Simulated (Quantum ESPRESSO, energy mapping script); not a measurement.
# CrBr2: J from the energies of magnetic orders

Wanted: the magnetic order of CrBr2, its couplings and an estimate of its ordering temperature, by PBEsol+U (5.25 eV), QE, GBRV.

Main program and level: Quantum ESPRESSO 7.5; PBEsol with U = 5.25 eV on Cr d, ortho-atomic projectors; plane waves, U on orthogonalised atomic orbitals unless named otherwise, collinear spin, no spin–orbit coupling.

## Step 1: The structure

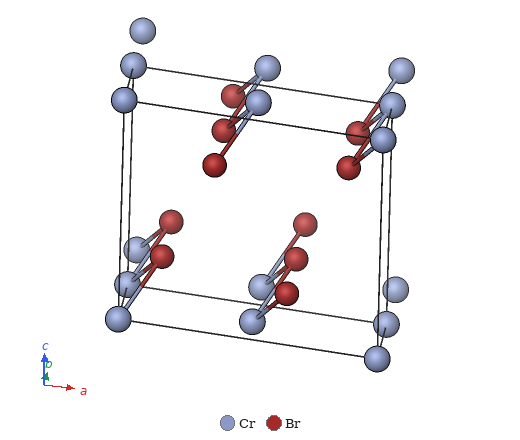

The cell as given, slightly off an axis (chromium light blue, bromine red). 1×2×1 cells are drawn. This picture shows the conventional cell, with its axes. Bonds to atoms that aren't drawn are left out. Some periodic images of atoms are drawn too.

The cell comes from a database of computed structures, and need not be the one that the compound takes in experiment.

A Hubbard U penalises fractional filling of the shell. It raises the cost of virtual hops to the neighbours, so couplings that rest on such hops usually weaken. These runs use Quantum ESPRESSO.

## Step 2: Run 1 (parallel; cell A, 6 atoms)

The parallel order is the zero of energy for this cell and mesh.

The potential files are GBRV's for PBEsol; pw.x takes the functional from them.

The input, pw.in:

```
&control
  calculation = 'scf'
  prefix = 'pw'
  outdir = './tmp/'
  pseudo_dir = './pseudo/'
  verbosity = 'low'
/
&system
  ibrav = 0
  nat = 6
  ntyp = 2
  ecutwfc = 45
  ecutrho = 360
  nbnd = 44
  occupations = 'smearing'
  smearing = 'fd'
  degauss = 0.00367493
  nspin = 2
  starting_magnetization(1) = 0.2143
/
&electrons
  conv_thr = 1.5e-08
  electron_maxstep = 120
  mixing_beta = 0.3
  mixing_mode = 'plain'
/
ATOMIC_SPECIES
  Cr 51.9961 Cr.upf
  Br 79.9040 Br.upf
CELL_PARAMETERS angstrom
  3.74466900 -1.83105500 0.00000000
  0.72684700 0.00000000 -6.46594600
  3.74466900 5.49316500 0.00000000
ATOMIC_POSITIONS crystal
  Cr 0.00000000 0.00000000 0.00000000
  Cr 0.50000000 0.00000000 0.50000000
  Br 0.96866100 0.76677200 0.32288700
  Br 0.46866100 0.76677200 0.82288700
  Br 0.53133900 0.23322800 0.17711300
  Br 0.03133900 0.23322800 0.67711300
K_POINTS automatic
  6 4 4 0 0 0
HUBBARD {ortho-atomic}
U Cr-3d 5.25
```

Started as:

```console
OMP_NUM_THREADS=1 mpirun -n 4 pw.x -nk 4 -in pw.in > pw.out
```

Output:

```text
Program PWSCF v.7.5 starts
[...]
unit-cell volume          =    1196.7502 (a.u.)^3
     number of atoms/cell      =            6
[...]
number of electrons       =        56.00
     number of Kohn-Sham states=           44
     kinetic-energy cutoff     =      45.0000  Ry
     charge density cutoff     =     360.0000  Ry
     scf convergence threshold =      1.5E-08
[...]
Exchange-correlation= SLA  PW   PSX  PSC
[...]
Hubbard projectors: ortho-atomic
     Hubbard parameters of DFT+U (Dudarev formulation) in eV:
[...]
atomic species   magnetization
[...]
2 Sym. Ops., with inversion, found
[...]
number of k points=    52  Fermi-Dirac smearing, width (Ry)=  0.0037
[...]
Number of occupied Hubbard levels =    6.8000
     Atomic wfc used for Hubbard projectors are orthogonalized
[...]
iteration #  1     ecut=    45.00 Ry     beta= 0.30
[...]
Number of occupied Hubbard levels =    8.9184
[...]
total energy              =    -512.78025586 Ry
     estimated scf accuracy    <       0.32662362 Ry
     total magnetization       =     8.00 Bohr mag/cell
     absolute magnetization    =     8.72 Bohr mag/cell
     iteration #  2     ecut=    45.00 Ry     beta= 0.30
[...]
total energy              =    -512.83655642 Ry
     estimated scf accuracy    <       0.09194331 Ry
     total magnetization       =     8.00 Bohr mag/cell
     absolute magnetization    =     8.46 Bohr mag/cell
     iteration #  3     ecut=    45.00 Ry     beta= 0.30
[...]
total energy              =    -512.86007653 Ry
     estimated scf accuracy    <       0.02201098 Ry
     total magnetization       =     8.00 Bohr mag/cell
     absolute magnetization    =     8.57 Bohr mag/cell
     iteration #  4     ecut=    45.00 Ry     beta= 0.30
[...]
total energy              =    -512.87009142 Ry
     estimated scf accuracy    <       0.00956241 Ry
     total magnetization       =     8.00 Bohr mag/cell
     absolute magnetization    =     8.58 Bohr mag/cell
     iteration #  5     ecut=    45.00 Ry     beta= 0.30
[...]
total energy              =    -512.87182641 Ry
     estimated scf accuracy    <       0.00161832 Ry
     total magnetization       =     8.00 Bohr mag/cell
     absolute magnetization    =     8.58 Bohr mag/cell
     iteration #  6     ecut=    45.00 Ry     beta= 0.30
[...]
total energy              =    -512.87236639 Ry
     estimated scf accuracy    <       0.00017157 Ry
     total magnetization       =     8.00 Bohr mag/cell
     absolute magnetization    =     8.60 Bohr mag/cell
     iteration #  7     ecut=    45.00 Ry     beta= 0.30
[...]
total energy              =    -512.87245217 Ry
     estimated scf accuracy    <       0.00014250 Ry
     total magnetization       =     8.00 Bohr mag/cell
     absolute magnetization    =     8.60 Bohr mag/cell
     iteration #  8     ecut=    45.00 Ry     beta= 0.30
[...]
total energy              =    -512.87246460 Ry
     estimated scf accuracy    <       0.00003470 Ry
     total magnetization       =     8.00 Bohr mag/cell
     absolute magnetization    =     8.60 Bohr mag/cell
     iteration #  9     ecut=    45.00 Ry     beta= 0.30
[...]
total energy              =    -512.87247210 Ry
     estimated scf accuracy    <       0.00002138 Ry
     total magnetization       =     8.00 Bohr mag/cell
     absolute magnetization    =     8.60 Bohr mag/cell
     iteration # 10     ecut=    45.00 Ry     beta= 0.30
[...]
total energy              =    -512.87247670 Ry
     estimated scf accuracy    <       0.00000245 Ry
     total magnetization       =     8.00 Bohr mag/cell
     absolute magnetization    =     8.60 Bohr mag/cell
     iteration # 11     ecut=    45.00 Ry     beta= 0.30
[...]
total energy              =    -512.87248061 Ry
     estimated scf accuracy    <       0.00000144 Ry
     total magnetization       =     8.00 Bohr mag/cell
     absolute magnetization    =     8.59 Bohr mag/cell
     iteration # 12     ecut=    45.00 Ry     beta= 0.30
[...]
total energy              =    -512.87248056 Ry
     estimated scf accuracy    <       0.00000075 Ry
     total magnetization       =     8.00 Bohr mag/cell
     absolute magnetization    =     8.59 Bohr mag/cell
     iteration # 13     ecut=    45.00 Ry     beta= 0.30
[...]
total energy              =    -512.87248078 Ry
     estimated scf accuracy    <       0.00000007 Ry
     total magnetization       =     8.00 Bohr mag/cell
     absolute magnetization    =     8.59 Bohr mag/cell
     iteration # 14     ecut=    45.00 Ry     beta= 0.30
[...]
total energy              =    -512.87248093 Ry
     estimated scf accuracy    <       0.00000017 Ry
     total magnetization       =     8.00 Bohr mag/cell
     absolute magnetization    =     8.59 Bohr mag/cell
     iteration # 15     ecut=    45.00 Ry     beta= 0.30
[...]
Magnetic moment per site  (integrated on atomic sphere of radius R)
     atom   1 (R=0.252)  charge= 12.0630  magn=  3.6248
     atom   2 (R=0.252)  charge= 12.0632  magn=  3.6249
     atom   3 (R=0.252)  charge=  4.8586  magn= -0.0475
     atom   4 (R=0.252)  charge=  4.8587  magn= -0.0475
     atom   5 (R=0.252)  charge=  4.8587  magn= -0.0475
     atom   6 (R=0.252)  charge=  4.8586  magn= -0.0475
     End of self-consistent calculation
     =================== HUBBARD OCCUPATIONS ===================
     ------------------------ ATOM    1 ------------------------
     Tr[ns(  1)] (up, down, total) =   4.20708  0.19088  4.39796
     Atomic magnetic moment for atom   1 =   4.01620
     SPIN  1
     eigenvalues:
       0.261  0.980  0.988  0.988  0.989
     eigenvectors (columns):
       0.000 -0.040 -0.506 -0.000  0.862
      -0.000  0.728  0.575 -0.000  0.372
       0.853  0.000 -0.000  0.522  0.000
      -0.000  0.684 -0.643  0.000 -0.345
      -0.522  0.000 -0.000  0.853  0.000
     occupation matrix ns (before diag.):
       0.989  0.001 -0.000 -0.000  0.000
       0.001  0.984  0.000 -0.004 -0.000
      -0.000  0.000  0.460  0.000  0.324
      -0.000 -0.004  0.000  0.985 -0.000
[...]
SPIN  2
     eigenvalues:
[...]
eigenvectors (columns):
[...]
occupation matrix ns (before diag.):
[...]
------------------------ ATOM    2 ------------------------
     Tr[ns(  2)] (up, down, total) =   4.20708  0.19088  4.39796
     Atomic magnetic moment for atom   2 =   4.01620
     SPIN  1
     eigenvalues:
[...]
eigenvectors (columns):
[...]
occupation matrix ns (before diag.):
[...]
SPIN  2
     eigenvalues:
[...]
eigenvectors (columns):
[...]
occupation matrix ns (before diag.):
       0.016 -0.003  0.000  0.002 -0.000
      -0.003  0.023 -0.000  0.007  0.000
       0.000 -0.000  0.086 -0.000 -0.045
       0.002  0.007 -0.000  0.024  0.000
      -0.000  0.000 -0.045  0.000  0.042
     Number of occupied Hubbard levels =    8.7959
     Number of k-points >= 100: set verbosity='high' to print the bands.
     the Fermi energy is     4.2804 ev
!    total energy              =    -512.87248103 Ry
     estimated scf accuracy    <       0.00000001 Ry
     smearing contrib. (-TS)   =      -0.00000000 Ry
     internal energy E=F+TS    =    -512.87248103 Ry
     The total energy is F=E-TS. E is the sum of the following terms:
     one-electron contribution =    -347.97888366 Ry
     hartree contribution      =     188.26182271 Ry
     xc contribution           =    -123.51228078 Ry
     ewald contribution        =    -229.80619960 Ry
     Hubbard energy            =       0.16306029 Ry
     total magnetization       =     8.00 Bohr mag/cell
     absolute magnetization    =     8.59 Bohr mag/cell
     convergence has been achieved in  15 iterations
=------------------------------------------------------------------------------=
   JOB DONE.
=------------------------------------------------------------------------------=
```

Wall time 4.9 min (4 MPI ranks of Arm Neoverse V1, shared host); peak memory 1.4 GiB; 19 min of CPU time.

Spin moment in the sphere by atom:

```
atom  spin moment in the sphere (μB)
 Cr1                            3.62
 Cr2                            3.62
 Br3                           -0.05
 Br4                           -0.05
 Br5                           -0.05
 Br6                           -0.05
```

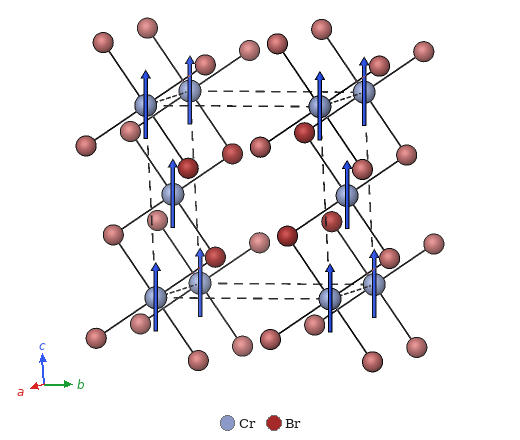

Spin moment in the sphere as arrows, the longest 3.62 μB. Up and down stand for the sign. Arrows give size and sign along the axis of quantisation, drawn up and down the page. Some periodic images of atoms are drawn too.

The run ends ferromagnetic.

## Step 3: Run 2 (compensated +−; cell A, 6 atoms)

This order reverses 2 of the 2 neighbours at 3.66 Å, 2 of the 4 neighbours at 4.17 Å and 0 of the 2 neighbours at 6.51 Å, counted for an average magnetic atom.

pw.in, as its differences from that of step 2:

```diff
@@ -10,6 +10,6 @@
   nat = 6
-  ntyp = 2
+  ntyp = 3
   ecutwfc = 45
   ecutrho = 360
-  nbnd = 44
+  nbnd = 40
   occupations = 'smearing'
@@ -19,2 +19,3 @@
   starting_magnetization(1) = 0.2143
+  starting_magnetization(2) = -0.2143
 /
@@ -27,3 +28,4 @@
 ATOMIC_SPECIES
-  Cr 51.9961 Cr.upf
+  Cr1 51.9961 Cr.upf
+  Cr2 51.9961 Cr.upf
   Br 79.9040 Br.upf
@@ -34,4 +36,4 @@
 ATOMIC_POSITIONS crystal
-  Cr 0.00000000 0.00000000 0.00000000
-  Cr 0.50000000 0.00000000 0.50000000
+  Cr1 0.00000000 0.00000000 0.00000000
+  Cr2 0.50000000 0.00000000 0.50000000
   Br 0.96866100 0.76677200 0.32288700
@@ -43,2 +45,3 @@
 HUBBARD {ortho-atomic}
-U Cr-3d 5.25
+U Cr1-3d 5.25
+U Cr2-3d 5.25
```

Output:

```text
[banner, memory and clock lines left out]
Program PWSCF v.7.5 starts
[...]
unit-cell volume          =    1196.7502 (a.u.)^3
     number of atoms/cell      =            6
[...]
number of electrons       =        56.00
     number of Kohn-Sham states=           40
     kinetic-energy cutoff     =      45.0000  Ry
     charge density cutoff     =     360.0000  Ry
     scf convergence threshold =      1.5E-08
[...]
Exchange-correlation= SLA  PW   PSX  PSC
[...]
Hubbard projectors: ortho-atomic
     Hubbard parameters of DFT+U (Dudarev formulation) in eV:
[...]
atomic species   magnetization
[...]
2 Sym. Ops., with inversion, found
[...]
number of k points=    52  Fermi-Dirac smearing, width (Ry)=  0.0037
[...]
Number of occupied Hubbard levels =    6.8000
     Atomic wfc used for Hubbard projectors are orthogonalized
[...]
iteration #  1     ecut=    45.00 Ry     beta= 0.30
[...]
Number of occupied Hubbard levels =    8.9464
[...]
total energy              =    -512.78678555 Ry
     estimated scf accuracy    <       0.31017912 Ry
     total magnetization       =     0.00 Bohr mag/cell
     absolute magnetization    =     8.61 Bohr mag/cell
     iteration #  2     ecut=    45.00 Ry     beta= 0.30
[...]
total energy              =    -512.83286701 Ry
     estimated scf accuracy    <       0.09805548 Ry
     total magnetization       =     0.00 Bohr mag/cell
     absolute magnetization    =     8.37 Bohr mag/cell
     iteration #  3     ecut=    45.00 Ry     beta= 0.30
[...]
total energy              =    -512.85831689 Ry
     estimated scf accuracy    <       0.02301319 Ry
     total magnetization       =     0.00 Bohr mag/cell
     absolute magnetization    =     8.50 Bohr mag/cell
[...]
total energy              =    -512.87221310 Ry
[...]
iteration # 17     ecut=    45.00 Ry     beta= 0.30
[...]
total energy              =    -512.87221315 Ry
     estimated scf accuracy    <       0.00000007 Ry
     total magnetization       =     0.00 Bohr mag/cell
     absolute magnetization    =     8.51 Bohr mag/cell
     iteration # 18     ecut=    45.00 Ry     beta= 0.30
[...]
Magnetic moment per site  (integrated on atomic sphere of radius R)
     atom   1 (R=0.252)  charge= 12.0623  magn=  3.6150
     atom   2 (R=0.252)  charge= 12.0625  magn= -3.6151
     atom   3 (R=0.252)  charge=  4.8588  magn= -0.0078
     atom   4 (R=0.252)  charge=  4.8589  magn=  0.0078
     atom   5 (R=0.252)  charge=  4.8589  magn=  0.0078
     atom   6 (R=0.252)  charge=  4.8588  magn= -0.0078
     End of self-consistent calculation
     =================== HUBBARD OCCUPATIONS ===================
     ------------------------ ATOM    1 ------------------------
     Tr[ns(  1)] (up, down, total) =   4.20610  0.19330  4.39941
     Atomic magnetic moment for atom   1 =   4.01280
     SPIN  1
     eigenvalues:
       0.261  0.980  0.987  0.988  0.989
     eigenvectors (columns):
      -0.000 -0.048 -0.504 -0.023  0.862
      -0.003  0.757  0.545  0.009  0.361
[...]
occupation matrix ns (before diag.):
[...]
SPIN  2
     eigenvalues:
[...]
eigenvectors (columns):
[...]
occupation matrix ns (before diag.):
[...]
------------------------ ATOM    2 ------------------------
     Tr[ns(  2)] (up, down, total) =   0.19330  4.20610  4.39941
     Atomic magnetic moment for atom   2 =  -4.01280
     SPIN  1
     eigenvalues:
[...]
eigenvectors (columns):
[...]
occupation matrix ns (before diag.):
[...]
SPIN  2
     eigenvalues:
[...]
eigenvectors (columns):
[...]
occupation matrix ns (before diag.):
[...]
-0.000 -0.004 -0.001  0.985  0.001
       0.000  0.001  0.324  0.001  0.789
     Number of occupied Hubbard levels =    8.7988
     Number of k-points >= 100: set verbosity='high' to print the bands.
     the Fermi energy is     4.1281 ev
!    total energy              =    -512.87221317 Ry
     estimated scf accuracy    <          1.3E-09 Ry
     smearing contrib. (-TS)   =      -0.00000000 Ry
     internal energy E=F+TS    =    -512.87221317 Ry
     The total energy is F=E-TS. E is the sum of the following terms:
     one-electron contribution =    -347.96934868 Ry
     hartree contribution      =     188.24805723 Ry
     xc contribution           =    -123.50890348 Ry
     ewald contribution        =    -229.80619960 Ry
     Hubbard energy            =       0.16418136 Ry
     total magnetization       =    -0.00 Bohr mag/cell
     absolute magnetization    =     8.51 Bohr mag/cell
     convergence has been achieved in  18 iterations
```

It took 5.2 min on 4 MPI ranks; peak memory 1.4 GiB; 21 min of CPU time.

Spin moment in the sphere by atom:

| atom | spin moment in the sphere (μB) |
| --- | --- |
| Cr1 | 3.62 |
| Cr2 | -3.62 |
| Br3 | -0.01 |
| Br4 | 0.01 |
| Br5 | 0.01 |
| Br6 | -0.01 |

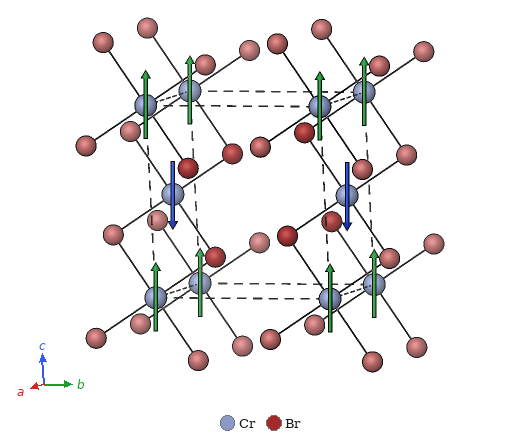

Spin moment in the sphere as arrows, the longest 3.62 μB. Up and down stand for the sign. Arrows give size and sign along the axis of quantisation, drawn up and down the page. The two directions have two colours. Some periodic images of atoms are drawn too.

The run ends antiferromagnetic, 1.82 meV a magnetic atom above the parallel order of its cell, a difference that unlike orbital or electronic states can set, not exchange alone.

## Step 4: Run 3 (parallel; cell B, 6 atoms)

The parallel order again, as the reference for this cell.

This run holds the same structure in another cell (a 4.168 → 3.662 Å, b 6.507 → 7.367 Å, c 6.648 → 7.489 Å, α 86.4 → 114.2°, β 81.8 → 90.0°, γ 84.2 → 104.4°).

The input, pw.in:

```
&control
  calculation = 'scf'
  prefix = 'pw'
  outdir = './tmp/'
  pseudo_dir = './pseudo/'
  verbosity = 'low'
/
&system
  ibrav = 0
  nat = 6
  ntyp = 2
  ecutwfc = 45
  ecutrho = 360
  nbnd = 44
  occupations = 'smearing'
  smearing = 'fd'
  degauss = 0.00367493
  nspin = 2
  starting_magnetization(1) = 0.2143
/
&electrons
  conv_thr = 1.5e-08
  electron_maxstep = 120
  mixing_beta = 0.3
  mixing_mode = 'plain'
/
ATOMIC_SPECIES
  Cr 51.9961 Cr.upf
  Br 79.9040 Br.upf
CELL_PARAMETERS angstrom
  0.00000000 -3.66211000 0.00000000
  -3.01782200 1.83105500 -6.46594600
  7.48933800 0.00000000 0.00000000
ATOMIC_POSITIONS crystal
  Cr 0.00000000 0.00000000 0.00000000
  Cr 0.50000000 0.00000000 0.50000000
  Br 0.88338600 0.76677200 0.52916000
  Br 0.38338600 0.76677200 0.02916000
  Br 0.61661400 0.23322800 0.97084000
  Br 0.11661400 0.23322800 0.47084000
K_POINTS automatic
  7 7 4 0 0 0
HUBBARD {ortho-atomic}
U Cr-3d 5.25
```

Output:

```text
[banner, memory and clock lines left out]
Program PWSCF v.7.5 starts
[...]
unit-cell volume          =    1196.7502 (a.u.)^3
     number of atoms/cell      =            6
[...]
number of electrons       =        56.00
     number of Kohn-Sham states=           44
     kinetic-energy cutoff     =      45.0000  Ry
     charge density cutoff     =     360.0000  Ry
[...]
The total energy is F=E-TS. E is the sum of the following terms:
     one-electron contribution =    -347.97879853 Ry
     hartree contribution      =     188.26173073 Ry
     xc contribution           =    -123.51226183 Ry
     ewald contribution        =    -229.80619960 Ry
     Hubbard energy            =       0.16305470 Ry
     total magnetization       =     8.00 Bohr mag/cell
     absolute magnetization    =     8.59 Bohr mag/cell
     convergence has been achieved in  15 iterations
[key lines of the parts left out:]
!    total energy              =    -512.87247453 Ry
the Fermi energy is     4.4309 ev
```

It took 4.8 min on 4 MPI ranks; peak memory 1.6 GiB.

The run ends ferromagnetic. For each magnetic atom its energy differs from the parallel run of the first cell by 0.04 meV, an error that one common reference would have brought in.

## Step 5: Run 4 (compensated +−; cell B, 6 atoms)

This order reverses 0 of the 2 neighbours at 3.66 Å, 4 of the 4 neighbours at 4.17 Å and 2 of the 2 neighbours at 6.51 Å, counted for an average magnetic atom.

pw.in, as its differences from that of step 4:

```diff
@@ -10,6 +10,6 @@
   nat = 6
-  ntyp = 2
+  ntyp = 3
   ecutwfc = 45
   ecutrho = 360
-  nbnd = 44
+  nbnd = 40
   occupations = 'smearing'
@@ -19,2 +19,3 @@
   starting_magnetization(1) = 0.2143
+  starting_magnetization(2) = -0.2143
 /
@@ -27,3 +28,4 @@
 ATOMIC_SPECIES
-  Cr 51.9961 Cr.upf
+  Cr1 51.9961 Cr.upf
+  Cr2 51.9961 Cr.upf
   Br 79.9040 Br.upf
@@ -34,4 +36,4 @@
 ATOMIC_POSITIONS crystal
-  Cr 0.00000000 0.00000000 0.00000000
-  Cr 0.50000000 0.00000000 0.50000000
+  Cr1 0.00000000 0.00000000 0.00000000
+  Cr2 0.50000000 0.00000000 0.50000000
   Br 0.88338600 0.76677200 0.52916000
@@ -43,2 +45,3 @@
 HUBBARD {ortho-atomic}
-U Cr-3d 5.25
+U Cr1-3d 5.25
+U Cr2-3d 5.25
```

Output:

```text
[banner, memory and clock lines left out]
Program PWSCF v.7.5 starts
[...]
unit-cell volume          =    1196.7502 (a.u.)^3
     number of atoms/cell      =            6
[...]
number of electrons       =        56.00
     number of Kohn-Sham states=           40
     kinetic-energy cutoff     =      45.0000  Ry
     charge density cutoff     =     360.0000  Ry
[...]
The total energy is F=E-TS. E is the sum of the following terms:
     one-electron contribution =    -347.97371632 Ry
     hartree contribution      =     188.25308703 Ry
     xc contribution           =    -123.50976207 Ry
     ewald contribution        =    -229.80619960 Ry
     Hubbard energy            =       0.16376566 Ry
     total magnetization       =    -0.00 Bohr mag/cell
     absolute magnetization    =     8.58 Bohr mag/cell
     convergence has been achieved in  17 iterations
[key lines of the parts left out:]
!    total energy              =    -512.87282529 Ry
the Fermi energy is     4.2155 ev
```

The job ended after 5.2 min (4 MPI ranks; peak memory 1.6 GiB; 21 min of CPU time).

The run ends antiferromagnetic, 2.39 meV a magnetic atom below the parallel order of its cell, a difference that unlike orbital or electronic states can set, not exchange alone.

(Continued in part 2 of 2.)

[Logs and program files are shortened in this print: banners, set-up blocks, solver, clock and traceback lines can be left out without a mark of their own.]

[Logs are printed without paths, hosts, clocks, repeated set-up lines and the standing remarks that a program may print on its own settings, such as how far it seeks lower states.]

[Hosts, paths, dates, database ids (printed as entryN), source tags and the programs' standing remarks are cut or masked in the printed files.]

[Where a cell is said to come from a database of computed structures, the database is the Materials Project.]
